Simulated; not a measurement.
# Which axis? Three views of LaAgSb₂

LaAgSb₂, tetragonal, space group P4/nmm (No. 129); a = 4.380 Å and c = 10.686 Å. The picture shows the structure after relaxing cell and atoms with PBE with D3(BJ) dispersion.

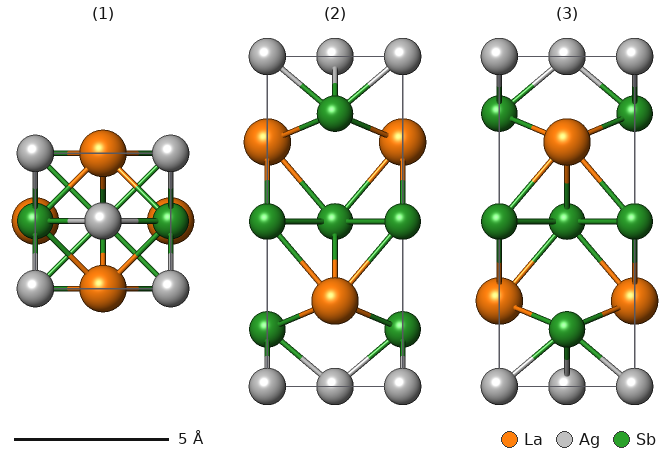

## Read from the plot

1. Which panel looks down c?

## Answers

1. Panel (1). Down c the outline of a tetragonal cell is a square, 4.38 Å on a side. The other two show rectangles of 4.38 by 10.69 Å.

Atoms that lie behind one another merge in such a view: the 23 balls drawn show at 15 places down a, 15 places down b and 9 places down c.

Cost of the run (cell relaxation, PBE+D3(BJ), LaAgSb2, 8 atoms, k-mesh 8×8×4, cutoff 420 eV): 38 s of wall time on 8 threads of Arm Neoverse V2, shared host.
